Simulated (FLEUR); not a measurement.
# Collinear magnetic orders of EuSe with FLEUR, part 2 of 2

Wanted: the moments of EuSe and the energy of each order that was tried.

FLEUR MaX-R8.1; LDA (VWN) with U = 4.02 eV, J = 0.7 eV on Eu f; all-electron FLAPW, Dirac cores, scalar-relativistic bands.

So far, largest spin moment in the muffin-tin sphere (μB): step 2 (order 1, typed as ferro +) 6.94.

## Step 3: Start 2: antiferro q=(0,0,1/2) +-

An opposed order shows whether neighbours prefer unlike signs.

This order needs a doubled cell of 4 atoms. The mesh is halved along the doubled vector, so that both cells sample the same points. The k list default-1 (kpts.xml, not shown) is a Γ-centred 6×6×3 mesh.

Contents of inp.xml:

```
<?xml version="1.0" encoding="UTF-8" standalone="no"?>
<fleurInput fleurInputVersion="0.39">
   <comment>
      EuSe
   </comment>
   <calculationSetup>
      <cutoffs Kmax="3.6" Gmax="10.8" GmaxXC="10.8" numbands="0"/>
      <scfLoop itmax="130" minDistance="0.0001" maxIterBroyd="15" imix="Anderson" alpha="0.05" precondParam="0.0" spinf="2.0" sdNocoIR="T"/>
      <coreElectrons ctail="T" frcor="F" kcrel="0" coretail_lmax="0"/>
      <xcFunctional name="vwn" relativisticCorrections="F"/>
      <magnetism jspins="2"/>
      <soc l_soc="F" theta="0.0" phi="0.0" spav="F"/>
      <expertModes spex="0" secvar="F"/>
      <geometryOptimization l_f="F" forcealpha="1.0" forcemix="BFGS" epsdisp="0.00001" epsforce="0.00001"/>
      <ldaU l_linMix="F" mixParam="0.05" spinf="1.0"/>
   </calculationSetup>
   <cell>
      <bzIntegration valenceElectrons="66.0" mode="hist" fermiSmearingEnergy="0.00293995">
         <kPointListSelection listName="default-1"/>
         <xi:include xmlns:xi="http://www.w3.org/2001/XInclude" href="kpts.xml"> </xi:include>
      </bzIntegration>
      <xi:include xmlns:xi="http://www.w3.org/2001/XInclude" href="sym.xml"> </xi:include>
      <bulkLattice scale="1.0">
         <bravaisMatrix>
            <row-1>    0.0000000000000000     5.8496472186992996     5.8496472186992996</row-1>
            <row-2>    5.8496472186992996     0.0000000000000000     5.8496472186992996</row-2>
            <row-3>   11.6992944373985992    11.6992944373985992     0.0000000000000000</row-3>
         </bravaisMatrix>
      </bulkLattice>
   </cell>
   <atomSpecies>
      <species name="Europium (7.000" element="Eu" atomicNumber="63">
         <mtSphere radius="2.8" gridPoints="925" logIncrement="0.014"/>
         <atomicCutoffs lmax="10" lnonsphr="8"/>
         <electronConfig flipSpins="F">
            <coreConfig>(1s1/2) (2s1/2) (2p1/2) (2p3/2) (3s1/2) (3p1/2) (3p3/2) (4s1/2) (3d3/2) (3d5/2) (4p1/2) (4p3/2) (4d3/2) (4d5/2)</coreConfig>
            <valenceConfig>(5s1/2) (5p1/2) (5p3/2) (6s1/2) (4f5/2) (4f7/2)</valenceConfig>
            <stateOccupation state="(4f5/2)" spinUp="3.0" spinDown="0.0"/>
            <stateOccupation state="(4f7/2)" spinUp="4.0" spinDown="0.0"/>
         </electronConfig>
         <energyParameters s="6" p="6" d="5" f="4"/>
         <ldaU l="3" U="4.02" J="0.7" l_amf="F"/>
         <lo type="SCLO" l="0" n="5" eDeriv="0"/>
         <lo type="SCLO" l="1" n="5" eDeriv="0"/>
      </species>
      <species name="Europium (-7.000" element="Eu" atomicNumber="63">
         <mtSphere radius="2.8" gridPoints="925" logIncrement="0.014"/>
         <atomicCutoffs lmax="10" lnonsphr="8"/>
         <electronConfig flipSpins="F">
            <coreConfig>(1s1/2) (2s1/2) (2p1/2) (2p3/2) (3s1/2) (3p1/2) (3p3/2) (4s1/2) (3d3/2) (3d5/2) (4p1/2) (4p3/2) (4d3/2) (4d5/2)</coreConfig>
            <valenceConfig>(5s1/2) (5p1/2) (5p3/2) (6s1/2) (4f5/2) (4f7/2)</valenceConfig>
            <stateOccupation state="(4f5/2)" spinUp="0.0" spinDown="3.0"/>
            <stateOccupation state="(4f7/2)" spinUp="0.0" spinDown="4.0"/>
         </electronConfig>
         <energyParameters s="6" p="6" d="5" f="4"/>
         <ldaU l="3" U="4.02" J="0.7" l_amf="F"/>
         <lo type="SCLO" l="0" n="5" eDeriv="0"/>
         <lo type="SCLO" l="1" n="5" eDeriv="0"/>
      </species>
      <species name="Selenium (Se)" element="Se" atomicNumber="34">
         <mtSphere radius="2.8" gridPoints="925" logIncrement="0.014"/>
         <atomicCutoffs lmax="10" lnonsphr="8"/>
         <electronConfig flipSpins="F">
            <coreConfig>(1s1/2) (2s1/2) (2p1/2) (2p3/2) (3s1/2) (3p1/2) (3p3/2)</coreConfig>
            <valenceConfig>(4s1/2) (3d3/2) (3d5/2) (4p1/2) (4p3/2)</valenceConfig>
            <stateOccupation state="(4p1/2)" spinUp="0.666667" spinDown="0.666667"/>
            <stateOccupation state="(4p3/2)" spinUp="1.333333" spinDown="1.333333"/>
         </electronConfig>
         <energyParameters s="4" p="4" d="3" f="4"/>
      </species>
   </atomSpecies>
   <atomGroups>
      <atomGroup species="Europium (7.000">
         <relPos label="                   1">.0000000000 .0000000000 .0000000000</relPos>
         <force calculate="T" relaxXYZ="TTT"/>
      </atomGroup>
      <atomGroup species="Europium (-7.000">
         <relPos label="                   2">.0000000000 .0000000000 1.000/2.000</relPos>
         <force calculate="T" relaxXYZ="TTT"/>
      </atomGroup>
      <atomGroup species="Selenium (Se)">
         <relPos label="                   3">1.000/2.000 1.000/2.000 1.000/4.000</relPos>
         <relPos label="                   4">1.000/2.000 1.000/2.000 -1.000/4.000</relPos>
         <force calculate="T" relaxXYZ="TTT"/>
      </atomGroup>
   </atomGroups>
   <output dos="F" band="F" slice="F">
      <bandDOS minEnergy="-.5*Htr" maxEnergy="0.5*Htr" sigma="0.015" storeEVData="T"/>
      <plotting iplot="0" polar="F">
         <plot TwoD="T" vec1="  1.0  0.0  0.0" vec2="  0.0  1.0  0.0" vec3="  0.0  0.0  1.0" zero="  0.0  0.0  0.0" file="plot"/>
      </plotting>
      <moessbauerParams electricFieldGradient="F" isomerShift="F" coreHyperfine="F" valenceHyperfine="F"/>
   </output>
</fleurInput>
```

Contents of crystal.txt:

```
EuSe
&input film=F cartesian=F /
0.00000000000  3.09550000000  3.09550000000
3.09550000000  0.00000000000  3.09550000000
6.19100000000  6.19100000000  0.00000000000
1.8897261246
1.0 1.0 1.0

4
63 0.00000000000  0.00000000000  0.00000000000 : 7.000
63 0.00000000000  0.00000000000  0.50000000000 : -7.000
34 0.50000000000  0.50000000000  0.25000000000
34 0.50000000000  0.50000000000  0.75000000000

&kpt div1=6 div2=6 div3=3 gamma=T /
```

Run with:

```bash
$ OMP_NUM_THREADS=1 inpgen -f crystal.txt > inpgen.log  # inp.xml is then edited as shown
$ OMP_NUM_THREADS=1 mpirun -n 4 fleur_MPI > fleur.log
```

The program printed:

```text
[banner, memory and clock lines left out]
Welcome to FLEUR        (www.flapw.de)
      MaX-Release 8.1          (www.max-centre.eu)

 ========== k-point set info ==========
 Selected k-point list: default-1
 k-point list type: mesh
 0 x 0 x 0
 Number of k points: 36

 ------------Calculation Setup---------------------------
 Number of PE/node        :            4
 Number of OMP-threads    :            1
 k-points in parallel     :            4
 pe's per k-point         :            1
 No of k-point loops      :            9
 Eigenvalue solver        :       lapack
 Number of basis functions:          687
 Approximate size of matrices (H+S) per k-point:         0.007 GB
 Iteration:     1   Distance:       5.20675457 me/bohr^3
 Iteration:     2   Distance:       4.71514364 me/bohr^3
 Iteration:     3   Distance:       2.50638046 me/bohr^3
 Iteration:     4   Distance:       1.47830765 me/bohr^3
 Iteration:     5   Distance:       1.01410411 me/bohr^3
 Iteration:     6   Distance:       0.43909018 me/bohr^3
 Iteration:     7   Distance:       0.34008996 me/bohr^3
 Iteration:     8   Distance:       0.04831595 me/bohr^3
 Iteration:     9   Distance:       0.03759444 me/bohr^3
 Iteration:    10   Distance:       0.01183092 me/bohr^3
 Iteration:    11   Distance:       0.00361417 me/bohr^3
 Iteration:    12   Distance:       0.00174623 me/bohr^3
 Iteration:    13   Distance:       0.00019135 me/bohr^3
 Iteration:    14   Distance:       0.00021701 me/bohr^3
 Iteration:    15   Distance:       0.00002469 me/bohr^3

 ********************************************************************
 Run finished successfully
 Stop message:
   all done
 ********************************************************************

--- out.xml (last complete iteration) ---
<iteration numberForCurrentRun="   15" overallNumber="   15">
         [... left out ...]
         <bandgap value="1.0831618064" units="eV"/>
         <sumValenceSingleParticleEnergies value="-36.6252514903" units="Htr"/>
         <FermiEnergy value="0.2483875156" units="Htr"/>
         <valenceDensity>
            <mtCharges spin="1">
               <mtCharge atomType="1" total="11.0409783" s="1.0424351" p="2.9336719" d="0.1759379" f="6.8867262"/>
               <mtCharge atomType="2" total="4.0980954" s="1.0339076" p="2.9039297" d="0.1399289" f="0.0181352"/>
               <mtCharge atomType="3" total="7.7978478" s="0.8953698" p="1.8912862" d="5.0045314" f="0.0046120"/>
            </mtCharges>
            <mtCharges spin="2">
               <mtCharge atomType="1" total="4.0980955" s="1.0339076" p="2.9039297" d="0.1399289" f="0.0181352"/>
               <mtCharge atomType="2" total="11.0409783" s="1.0424351" p="2.9336719" d="0.1759379" f="6.8867262"/>
               <mtCharge atomType="3" total="7.7978478" s="0.8953698" p="1.8912862" d="5.0045314" f="0.0046120"/>
            </mtCharges>
            <spinDependentCharge spin="1" total="33.0000000" interstitial="2.2652306" mtSpheres="30.7347694"/>
            <spinDependentCharge spin="2" total="33.0000000" interstitial="2.2652306" mtSpheres="30.7347694"/>
            <totalCharge value="66.0000000000"/>
         </valenceDensity>
         [... left out ...]
         <magneticMomentsInMTSpheres units="muBohr">
            <globalMagMoment atomType="1" vec="0.00000   0.00000   6.94288"/>
            <localMagMoment atomType="1" vec="0.00000   0.00000   6.94288"/>
            <globalMagMoment atomType="2" vec="0.00000   0.00000  -6.94288"/>
            <localMagMoment atomType="2" vec="0.00000   0.00000  -6.94288"/>
            <globalMagMoment atomType="3" vec="0.00000   0.00000   0.00000"/>
            <localMagMoment atomType="3" vec="0.00000   0.00000   0.00000"/>
         </magneticMomentsInMTSpheres>
         [... left out ...]
         <totalEnergy value="   -26544.7158347197" units="Htr">
            <sumOfEigenvalues value="   -16149.2939843852">
               <coreElectrons value="-16112.6687328950"/>
               <valenceElectrons value="-36.6252514903"/>
            </sumOfEigenvalues>
            <densityCoulombPotentialIntegral value="-43845.3685830805"/>
            <densityEffectivePotentialIntegral value="-44697.4243467564"/>
            <chargeDenXCDenIntegral value="-642.4230304308"/>
            <FockExchangeEnergyValence value="0.0000000000"/>
            <FockExchangeEnergyCore value="0.0000000000"/>
         [... left out ...]
            <dftUCorrection value="-0.8266462897"/>
            <tkbTimesEntropy value="0.0000050797"/>
            <freeEnergy value="-26544.7158397994"/>
            <extrapolationTo0K value="-26544.7158372596"/>
         </totalEnergy>
         [... left out ...]
         <ldaUDensityMatrixConvergence>
            <distance spin="1" distance="0.000000"/>
            <distance spin="2" distance="0.000000"/>
         </ldaUDensityMatrixConvergence>
         <densityConvergence units="me/bohr^3">
            <chargeDensity spin="1" distance="0.0000138590"/>
            <chargeDensity spin="2" distance="0.0000138948"/>
            <overallChargeDensity distance="0.0000246881"/>
            <spinDensity distance="0.0000126796"/>
         </densityConvergence>
      </iteration>
```

Run time: 44 s. Hardware: 4 MPI ranks of Intel Xeon 6975P-C (Granite Rapids), shared host; peak memory 0.54 GiB; 2.9 min of CPU time.

Spin moment in the muffin-tin sphere by atom:

```csv
atom,spin moment in the muffin-tin sphere (μB)
Eu1,6.94
Eu2,-6.94
Se3,0.00
Se4,0.00
```

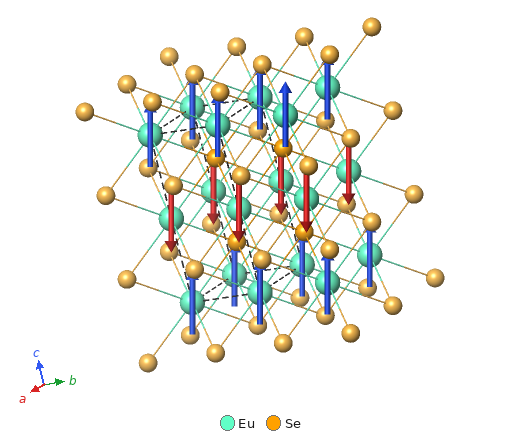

Spin moment in the muffin-tin sphere as arrows, the longest 6.94 μB. Up and down stand for the sign. Arrows give size and sign along the axis of quantisation, drawn up and down the page. The two directions have two colours. 1×2×1 cells are drawn. Some periodic images of atoms are drawn too.

Read from the output:

```yaml
free_energy: -722318.5155 eV
program_s_band_gap_on_this_mesh_in_a_metal_only_a_level_spacing: 1.083 eV
magnetization: 0 μB
final_state: antiferromagnetic
```

It lies 1.53 meV a seeded atom over the first start, and its largest moment is 6.94 μB against 6.94 μB.

## Step 4: Order 3, typed as antiferro q=(0,1/2,1/2) +-

An opposed order shows whether neighbours prefer unlike signs.

This order needs a doubled cell of 4 atoms. The mesh is halved along the doubled vector, so that both cells sample the same points. The k list default-1 (kpts.xml, not shown) is a Γ-centred 6×3×6 mesh.

Edit inp.xml of step 3 so:

```diff
@@ -25,4 +25,4 @@
             <row-1>    0.0000000000000000     5.8496472186992996     5.8496472186992996</row-1>
-            <row-2>    5.8496472186992996     0.0000000000000000     5.8496472186992996</row-2>
-            <row-3>   11.6992944373985992    11.6992944373985992     0.0000000000000000</row-3>
+            <row-2>   11.6992944373985992     0.0000000000000000    11.6992944373985992</row-2>
+            <row-3>   11.6992944373985992     5.8496472186992996     5.8496472186992996</row-3>
          </bravaisMatrix>
@@ -77,3 +77,3 @@
       <atomGroup species="Europium (-7.000">
-         <relPos label="                   2">.0000000000 .0000000000 1.000/2.000</relPos>
+         <relPos label="                   2">.0000000000 1.000/2.000 .0000000000</relPos>
          <force calculate="T" relaxXYZ="TTT"/>
@@ -81,4 +81,7 @@
       <atomGroup species="Selenium (Se)">
-         <relPos label="                   3">1.000/2.000 1.000/2.000 1.000/4.000</relPos>
-         <relPos label="                   4">1.000/2.000 1.000/2.000 -1.000/4.000</relPos>
+         <relPos label="                   3">1.000/2.000 .0000000000 1.000/2.000</relPos>
+         <force calculate="T" relaxXYZ="TTT"/>
+      </atomGroup>
+      <atomGroup species="Selenium (Se)">
+         <relPos label="                   4">1.000/2.000 1.000/2.000 1.000/2.000</relPos>
          <force calculate="T" relaxXYZ="TTT"/>
```

Contents of crystal.txt:

```
EuSe
&input film=F cartesian=F /
0.00000000000  3.09550000000  3.09550000000
6.19100000000  0.00000000000  6.19100000000
6.19100000000  3.09550000000  3.09550000000
1.8897261246
1.0 1.0 1.0

4
63 0.00000000000  0.00000000000  0.00000000000 : 7.000
63 0.00000000000  0.50000000000  0.00000000000 : -7.000
34 0.50000000000  0.00000000000  0.50000000000
34 0.50000000000  0.50000000000  0.50000000000

&kpt div1=6 div2=3 div3=6 gamma=T /
```

The program printed:

```text
[banner, memory and clock lines left out]
Welcome to FLEUR        (www.flapw.de)
      MaX-Release 8.1          (www.max-centre.eu)

 ========== k-point set info ==========
 Selected k-point list: default-1
 k-point list type: mesh
 0 x 0 x 0
 Number of k points: 36

 [... set-up left out ...]
 Iteration:     1   Distance:       5.20816134 me/bohr^3
 Iteration:     2   Distance:       4.71640409 me/bohr^3
 Iteration:     3   Distance:       2.50640877 me/bohr^3
 Iteration:     4   Distance:       1.49271834 me/bohr^3
 Iteration:     5   Distance:       1.01490831 me/bohr^3
[...]
[... left out ...]
            <freeEnergy value="-26544.7155812797"/>
            <extrapolationTo0K value="-26544.7155782203"/>
         </totalEnergy>
         [... left out ...]
         <ldaUDensityMatrixConvergence>
            <distance spin="1" distance="0.000000"/>
            <distance spin="2" distance="0.000000"/>
         </ldaUDensityMatrixConvergence>
         <densityConvergence units="me/bohr^3">
            <chargeDensity spin="1" distance="0.0000375414"/>
            <chargeDensity spin="2" distance="0.0000375413"/>
            <overallChargeDensity distance="0.0000722392"/>
            <spinDensity distance="0.0000204672"/>
         </densityConvergence>
      </iteration>
```

Elapsed: 48 s, on 4 MPI ranks; peak memory 0.53 GiB; 3.2 min of CPU time.

Spin moment in the muffin-tin sphere by atom:

```csv
atom,spin moment in the muffin-tin sphere (μB)
Eu1,6.93
Eu2,-6.93
Se3,0.02
Se4,-0.02
```

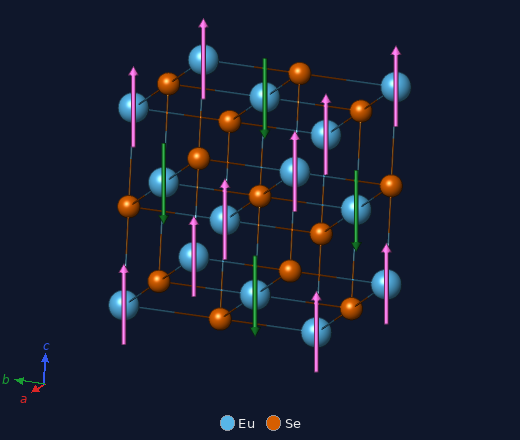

Spin moment in the muffin-tin sphere as arrows, the longest 6.93 μB. Up and down stand for the sign. Arrows give size and sign along the axis of quantisation, drawn up and down the page. The two directions have two colours. Some periodic images of atoms are drawn too.

Read from the output:

```
free energy                                                       : -722318.5085 eV
program's band gap on this mesh (in a metal only a level spacing) : 1.008 eV
magnetization                                                     : 0 μB
final state                                                       : antiferromagnetic
```

It lies 5.05 meV a seeded atom over the first start, and its largest moment is 6.93 μB against 6.94 μB.

## Step 5: Ranking

Free energies are divided by the number of seeded atoms, so that cells of unlike size compare. Wavevectors q in the names are fractions of the primitive cell's reciprocal vectors.

Orders:

```csv
start,final state,typed order kept,energy over the lowest (meV a seeded atom),largest sphere moment (μB),net moment (μB a primitive cell),mesh matched,CPU time (s)
ferro +,"ferromagnetic, with opposed induced moments",yes,0,6.938,7,yes,29.96
"antiferro q=(0,0,1/2) +-",antiferromagnetic,yes,1.529,6.943,0,yes,173.3
"antiferro q=(0,1/2,1/2) +-",antiferromagnetic,yes,5.046,6.934,0,yes,189.9
```

## Step 6: Summary of results

```yaml
lowest_state_found: ferromagnetic (typed ferro +)
largest_site_spin_moment: 6.94 μB
next_finished_state: antiferromagnetic, 1.53 meV a seeded atom higher
```

**Reading.** The lowest state found is ferromagnetic, reached from the start ferro +, with moments up to 6.94 μB. The two lowest states lie so close that the mesh, the functional or spin–orbit coupling could swap them. This is the lowest of 3 finished starts, no proof of the ground state. The f shell is half filled, so the spin-only picture is fair.

[Logs and program files are shortened in this print: banners, set-up blocks, solver, clock and traceback lines can be left out without a mark of their own.]

[Logs are printed without paths, hosts, clocks, repeated set-up lines and the standing remarks that a program may print on its own settings, such as how far it seeks lower states.]

[Hosts, paths, dates, database ids (printed as entryN), source tags and the programs' standing remarks are cut or masked in the printed files.]

[Where a cell is said to come from a database of computed structures, the database is the Materials Project.]
